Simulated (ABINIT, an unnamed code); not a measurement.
# Mg2Ge (Fm-3m): G0W0 on several meshes in ABINIT

How does the mesh move the gap of Mg2Ge (Fm-3m)?

Program: ABINIT 10.8.3. Level of theory: PBE and many-body steps on it, plane waves. Results are calculated unless marked as measured.

The database entry behind the starting cell differs from later determinations by our own check (0.1 to 0.3 % short, probably kX units), so it need not match the best structure at ambient conditions.

## 1. The structure

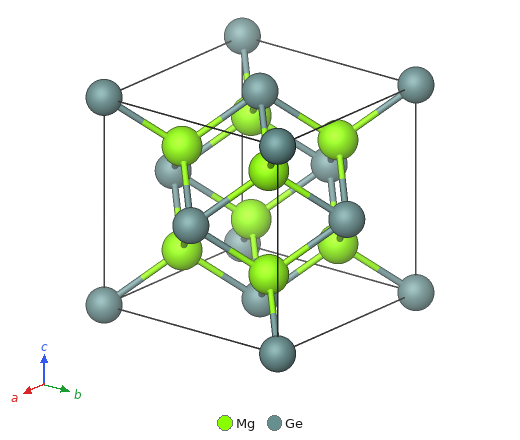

The cell as given, from a free direction (magnesium green, germanium teal). This picture shows the conventional cell, with its axes. Some periodic images of atoms are drawn too.

The cell and positions come from the Crystallography Open Database and are kept as given unless a step says otherwise.

## 2. Empty states on the mesh, 4×4×4 mesh, 479 bands

This step: ABINIT 10.8.3; DFT, PBE, plane waves, norm-conserving pseudopotentials.

The sums over transitions need many empty states on a uniform mesh; this step solves for them.

Input file run.abi:

```
acell 3*1.0 Angstrom
rprim 
  0.000000000000 3.189000000000 3.189000000000
  3.189000000000 0.000000000000 3.189000000000
  3.189000000000 3.189000000000 -0.000000000000
ntypat 2
znucl 12 32
natom 3
typat 1 1 2
xred 
  0.250000000000 0.250000000000 0.250000000000
  0.750000000000 0.750000000000 0.750000000000
  0.000000000000 0.000000000000 0.000000000000
pp_dirpath "pseudos"
pseudos "Mg.upf, Ge.upf"
ecut 56
ngkpt 4 4 4
nshiftk 1
shiftk 0 0 0
kptopt 1
chksymbreak 0
iscf -2
irdden 1
istwfk *1
nband 479
nbdbuf 42
tolwfr 1e-09
nstep 60
prtvol 0
indata_prefix "in"
outdata_prefix "out"
tmpdata_prefix "tmp"
```

Run with:

```sh
$ OMP_NUM_THREADS=1 mpirun -n 8 abinit run.abi > log
```

Numbers of over 12 decimals in the logs are rounded to 6 here.

The program printed:

```text
.Version 10.8.3 of ABINIT. v10.8.2 released Aug 2026.

 Symmetries : space group Fm -3 m (#225); Bravais cF (face-center cubic)
[... echo of the input left out ...]
== DATASET  1 ==================================================================
-   mpi_nproc: 8, omp_nthreads: 1 (-1 if OMP is not activated)

--- !DatasetInfo
iteration_state: {dtset: 1, }
dimensions: {natom: 3, nkpt: 8, mband: 479, nsppol: 1, nspinor: 1, nspden: 1, mpw: 8801, }
cutoff_energies: {ecut:  56.0, pawecutdg:  -1.0, }
[...]
7.41235    7.41236    7.43223    7.43578    7.43578    7.43580    7.43710    7.43710
   7.44293    7.44293    7.44296    7.46412    7.48222    7.48223    7.48233    7.49265
   7.49265    7.49289    7.50052    7.53040    7.53152    7.56676    7.56848
 prteigrs : prtvol=0 or 1, do not print more k-points.

== END DATASET(S) ==============================================================
================================================================================

 -outvars: echo values of variables after computation  --------
            nband         479
             nkpt           8
          spgroup         225
 [... the other variables as echoed above ...]

 Calculation completed.
```

The job ended after 6.1 min (8 MPI ranks of Arm Neoverse V1, shared host; peak memory 1.5 GiB).

This step gave:

```yaml
gap: 0.1350 eV
k_of_the_valence_top: 0, 0, 0
k_of_the_conduction_bottom: 0.5, 0.5, 0
least_direct_gap: 1.045 eV
k_points_computed: 8
lowest_point_of_the_top_converged_band_above_the_valence_top: 187.3607 eV
```

On this mesh the gap is 0.135 eV.

The density comes from a self-consistent run that is not shown.

## 3. Screening, 4×4×4 mesh, 190 bands, screening to 176.9 eV

The RPA dielectric matrix is built and inverted for each q.

This step: RPA screening on PBE, plane waves, norm-conserving pseudopotentials.

run.abi: that of step 2 with these lines changed.

```diff
@@ -21,10 +21,11 @@
 chksymbreak 0
-iscf -2
-irdden 1
 istwfk *1
-nband 479
-nbdbuf 42
-tolwfr 1e-09
-nstep 60
-prtvol 0
+occopt 1
+irdwfk 1
+optdriver 3
+nband 190
+ecuteps 6.5
+inclvkb 2
+awtr 1
+symchi 1
 indata_prefix "in"
```

The program printed:

```text
.Version 10.8.3 of ABINIT. v10.8.2 released Aug 2026.

 Symmetries : space group Fm -3 m (#225); Bravais cF (face-center cubic)
[... echo of the input left out ...]
== DATASET  1 ==================================================================
-   mpi_nproc: 8, omp_nthreads: 1 (-1 if OMP is not activated)

--- !DatasetInfo
iteration_state: {dtset: 1, }
dimensions: {natom: 3, nkpt: 8, mband: 190, nsppol: 1, nspinor: 1, nspden: 1, mpw: 8801, }
cutoff_energies: {ecut:  56.0, pawecutdg:  -1.0, }
electrons: {nelect:   4.20000000E+01, charge:   0.00000000E+00, occopt:   1.00000000E+00, tsmear:   1.00000000E-02, }

 SCREENING: Calculation of the susceptibility and dielectric matrices

 Based on a program developped by R.W. Godby, V. Olevano, G. Onida, and L. Reining.
 Incorporated in ABINIT by V. Olevano, G.-M. Rignanese, and M. Torrent.
.Using double precision arithmetic ; gwpc =  8

[... cell and pseudopotentials left out ...]
--------------------------------------------------------------------------------

 ==== K-mesh for the wavefunctions ====
 Number of points in the irreducible wedge :     8
[... list of points left out ...]
 Together with 48 symmetry operations and time-reversal symmetry
 yields    64 points in the full Brillouin Zone.

 ==== Q-mesh for the screening function ====
 Number of points in the irreducible wedge :     8
[... list of points left out ...]
 Together with 48 symmetry operations and time-reversal symmetry
 yields    64 points in the full Brillouin Zone.

 setmesh: FFT mesh size selected  =    40x   40x   40
          total number of points  =        64000

 vcoul_init : cutoff-mode = AUXILIARY_FUNCTION
 q-points for optical limit:   1
     1)      0.000010    0.000020    0.000030

- screening: taking advantage of time-reversal symmetry
- Maximum band index for partially occupied states nbvw = 21
- Remaining bands to be divided among processors   nbcw = 169
- Number of bands treated by each node ~21

 Number of electrons calculated from density =   42.0000; Expected =   42.0000
 average of density, n =  0.095953
 r_s =    1.3550
 omega_plasma =   29.8803 [eV]

 calculating chi0 at frequencies [eV] :
  1    0.000000E+00    0.000000E+00
  2    0.000000E+00    2.988031E+01

--------------------------------------------------------------------------------
  q-point number  1        q = ( 0.000000, 0.000000, 0.000000) [r.l.u.]
--------------------------------------------------------------------------------
[... chi0 elements left out ...]
 For q-point:  0.000010 0.000020 0.000030
  dielectric constant =  37.3908
  dielectric constant without local fields =  41.9694

  Average fulfillment of the sum rule on Im[epsilon] for q-point    1 :     49.64  [%]
[... wings left out ...]
  q-point number  2        q = ( 0.250000, 0.000000, 0.000000) [r.l.u.]
--------------------------------------------------------------------------------
[... chi0 elements left out ...]
  Average fulfillment of the sum rule on Im[epsilon] for q-point    2 :     55.42  [%]

 [... 6 further q-points ...]
```

Elapsed: 2.5 min, on 8 MPI ranks; peak memory 4.2 GiB.

Numbers from this step:

```
ε∞ with local fields, on this mesh, along the program's q direction : 37.39
the same without local fields                                       : 41.97
plasma frequency                                                    : 29.88 eV
plane waves in the screening matrix                                 : 331
```

Local fields lower ε∞ by 11 %.

## 4. 4×4×4

The self-energy is evaluated for the states that the input lists, and the levels follow from it, in one-shot runs by the linearised quasiparticle equation.

This step: G0W0 on PBE, plane waves, norm-conserving pseudopotentials.

run.abi: that of step 3 with these lines changed.

```diff
@@ -24,8 +24,17 @@
 irdwfk 1
-optdriver 3
+optdriver 4
 nband 190
+gwcalctyp 0
+ecutsigx 56
+symsigma 1
+nkptgw 2
+kptgw 
+  0.0000000000 0.0000000000 0.0000000000
+  0.5000000000 0.5000000000 0.0000000000
+bdgw 
+  19 25
+  20 23
 ecuteps 6.5
-inclvkb 2
-awtr 1
-symchi 1
+irdscr 1
+ppmodel 1
 indata_prefix "in"
```

The program printed:

```text
.Version 10.8.3 of ABINIT. v10.8.2 released Aug 2026.

 Symmetries : space group Fm -3 m (#225); Bravais cF (face-center cubic)
[... echo of the input left out ...]
== DATASET  1 ==================================================================
-   mpi_nproc: 8, omp_nthreads: 1 (-1 if OMP is not activated)

--- !DatasetInfo
iteration_state: {dtset: 1, }
dimensions: {natom: 3, nkpt: 8, mband: 190, nsppol: 1, nspinor: 1, nspden: 1, mpw: 8801, }
cutoff_energies: {ecut:  56.0, pawecutdg:  -1.0, }
electrons: {nelect:   4.20000000E+01, charge:   0.00000000E+00, occopt:   1.00000000E+00, tsmear:   1.00000000E-02, }

 SIGMA: Calculation of the GW corrections

 Based on a program developped by R.W. Godby, V. Olevano, G. Onida, and L. Reining.
 Incorporated in ABINIT by V. Olevano, G.-M. Rignanese, and M. Torrent.
.Using double precision arithmetic ; gwpc =  8

[... cell and pseudopotentials left out ...]
--------------------------------------------------------------------------------

 ==== K-mesh for the wavefunctions ====
 Number of points in the irreducible wedge :     8
[... list of points left out ...]
 Together with 48 symmetry operations and time-reversal symmetry
 yields    64 points in the full Brillouin Zone.

 ==== Q-mesh for screening function ====
 Number of points in the irreducible wedge :     8
[... list of points left out ...]
 Together with 48 symmetry operations and time-reversal symmetry
 yields    64 points in the full Brillouin Zone.

 vcoul_init : cutoff-mode = AUXILIARY_FUNCTION
 q-points for optical limit:   1
     1)      0.000010    0.000020    0.000030
 setmesh: FFT mesh size selected  =    60x   60x   60
          total number of points  =       216000

 Number of electrons calculated from density =   42.0000; Expected =   42.0000
 average of density, n =  0.095953
 r_s =    1.3550
 omega_plasma =   29.8803 [eV]

 === KS Band Gaps ===
  >>>> For spin  1
   Minimum direct gap =   1.0453 [eV], located at k-point      :   0.0000  0.0000  0.0000
   Fundamental gap    =   0.1347 [eV], Top of valence bands at :   0.0000  0.0000  0.0000
                                       Bottom of conduction at :   0.5000  0.5000  0.0000
 SIGMA fundamental parameters:
 PLASMON POLE MODEL  1
 number of plane-waves for SigmaX                 8801
 number of plane-waves for SigmaC and W            331
 number of plane-waves for wavefunctions          8801
 number of bands                                   190
 number of independent spin polarizations            1
 number of spinorial components                      1
 number of k-points in IBZ                           8
 number of q-points in IBZ                           8
 number of symmetry operations                      48
 number of k-points in BZ                           64
 number of q-points in BZ                           64
 number of frequencies for dSigma/dE                 9
 frequency step for dSigma/dE [eV]                0.25
 number of omega for Sigma on real axis              0
 max omega for Sigma on real axis  [eV]           0.00
 zcut for avoiding poles [eV]                     0.10

 EPSILON^-1 parameters (SCR file):
 dimension of the eps^-1 matrix on file            331
 dimension of the eps^-1 matrix used               331
 number of plane-waves for wavefunctions          8801
 number of bands                                   190
 number of q-points in IBZ                           8
 number of frequencies                               2
 number of real frequencies                          1
 number of imag frequencies                          1

 matrix elements of self-energy operator (all in [eV])

 Perturbative Calculation

--- !SelfEnergy_ee
iteration_state: {dtset: 1, }
kpoint     : [   0.000,    0.000,    0.000, ]
spin       : 1
KS_gap     :    1.045
QP_gap     :    1.609
Delta_QP_KS:    0.564
data: !SigmaeeData |
     Band     E0 <VxcDFT>   SigX SigC(E0)      Z dSigC/dE  Sig(E)    E-E0       E
       19   4.964 -11.379 -12.605   0.565   0.777  -0.287 -11.893  -0.514   4.450
       20   4.964 -11.379 -12.605   0.565   0.777  -0.287 -11.893  -0.514   4.450
       21   4.964 -11.379 -12.605   0.565   0.777  -0.287 -11.893  -0.514   4.450
       22   6.009 -11.247  -7.331  -3.852   0.783  -0.277 -11.197   0.050   6.059
       23   7.774  -9.833  -5.688  -4.090   0.777  -0.287  -9.790   0.043   7.817
       24   7.774  -9.833  -5.688  -4.090   0.777  -0.287  -9.790   0.043   7.817
       25   7.774  -9.833  -5.688  -4.090   0.777  -0.287  -9.790   0.043   7.817

--- !SelfEnergy_ee
iteration_state: {dtset: 1, }
kpoint     : [   0.500,    0.500,    0.000, ]
spin       : 1
KS_gap     :    2.156
QP_gap     :    2.580
Delta_QP_KS:    0.424
data: !SigmaeeData |
     Band     E0 <VxcDFT>   SigX SigC(E0)      Z dSigC/dE  Sig(E)    E-E0       E
       20   2.942 -10.548 -12.606   1.289   0.765  -0.308 -11.136  -0.588   2.354
       21   2.942 -10.548 -12.606   1.289   0.765  -0.308 -11.136  -0.588   2.354
       22   5.099  -8.133  -4.808  -3.534   0.790  -0.266  -8.298  -0.164   4.934
       23   5.507  -9.743  -6.202  -3.634   0.783  -0.276  -9.815  -0.072   5.435

== END DATASET(S) ==============================================================
================================================================================

 -outvars: echo values of variables after computation  --------
           etotal      0.0000000000E+00
            nband         190
             nkpt           8
          spgroup         225
 [... the other variables as echoed above ...]

 Calculation completed.
```

Wall time 21 s (8 MPI ranks); peak memory 3.5 GiB; 2.8 min of CPU time.

This step gave:

- G0W0 gap on the points computed: 0.484 eV
- starting gap on the mesh: 0.1350 eV
- k of the valence top: 0, 0, 0
- k of the conduction bottom: 0.5, 0.5, 0
- Z at the valence top: 0.777
- Z at the conduction bottom: 0.79
- least direct G0W0 gap on the computed points: 1.609 eV

The gap on the mesh goes from 0.13 eV to 0.48 eV, a correction of +0.35 eV.

## 5. Empty states on the mesh, 6×6×6 mesh, 208 bands

This step: DFT, PBE, plane waves, norm-conserving pseudopotentials.

run.abi: that of step 4 with these lines changed.

```diff
@@ -16,3 +16,3 @@
 ecut 56
-ngkpt 4 4 4
+ngkpt 6 6 6
 nshiftk 1
@@ -21,20 +21,10 @@
 chksymbreak 0
+iscf -2
+irdden 1
 istwfk *1
-occopt 1
-irdwfk 1
-optdriver 4
-nband 190
-gwcalctyp 0
-ecutsigx 56
-symsigma 1
-nkptgw 2
-kptgw 
-  0.0000000000 0.0000000000 0.0000000000
-  0.5000000000 0.5000000000 0.0000000000
-bdgw 
-  19 25
-  20 23
-ecuteps 6.5
-irdscr 1
-ppmodel 1
+nband 208
+nbdbuf 18
+tolwfr 1e-09
+nstep 60
+prtvol 0
 indata_prefix "in"
```

The program printed:

```text
.Version 10.8.3 of ABINIT. v10.8.2 released Aug 2026.

 Symmetries : space group Fm -3 m (#225); Bravais cF (face-center cubic)
[... echo of the input left out ...]
== DATASET  1 ==================================================================
-   mpi_nproc: 8, omp_nthreads: 1 (-1 if OMP is not activated)

--- !DatasetInfo
iteration_state: {dtset: 1, }
dimensions: {natom: 3, nkpt: 16, mband: 208, nsppol: 1, nspinor: 1, nspden: 1, mpw: 8801, }
cutoff_energies: {ecut:  56.0, pawecutdg:  -1.0, }
[...]
4.01349    4.05488    4.17734    4.17734    4.17734    4.25835    4.25837    4.25857
   4.26854    4.26869    4.29951    4.30773    4.30797    4.31240    4.31809    4.32219
 prteigrs : prtvol=0 or 1, do not print more k-points.

== END DATASET(S) ==============================================================
================================================================================

 -outvars: echo values of variables after computation  --------
            nband         208
             nkpt          16
          spgroup         225
 [... the other variables as echoed above ...]

 Calculation completed.
```

The job ended after 2.4 min (8 MPI ranks; peak memory 1.3 GiB; 19 min of CPU time).

Numbers from this step:

| Property | Result |
| --- | --- |
| gap | 0.1350 eV |
| k of the valence top | 0, 0, 0 |
| k of the conduction bottom | 0.5, 0.5, 0 |
| least direct gap | 1.045 eV |
| k points computed | 16 |
| lowest point of the top converged band, above the valence top | 98.7006 eV |

On this mesh the gap is 0.135 eV.

[end of part 1 of 2]

[Paths, hosts, dates, memory and timing lines, banners, echoed tables and standing remarks are left out of the program output.]

[Logs are printed without paths, hosts, clocks, repeated set-up lines and the standing remarks that a program may print on its own settings, such as how far it seeks lower states.]

[Runs of the session that timed out or met a known fault of the program may be left out.]

[Hosts, paths, dates, database ids (printed as entryN), source tags and the programs' standing remarks are cut or masked in the printed files.]

[G0W0 gaps are taken among the corrected bands and points alone; a level outside them can change the order at an edge.]

[Where the unnamed code stands beside ABINIT at settings called matched, ABINIT's density can come from a denser mesh and the files from another edition; pairs whose starting gaps differed by over 0.03 eV were left out, so agreement reads better than it is.]
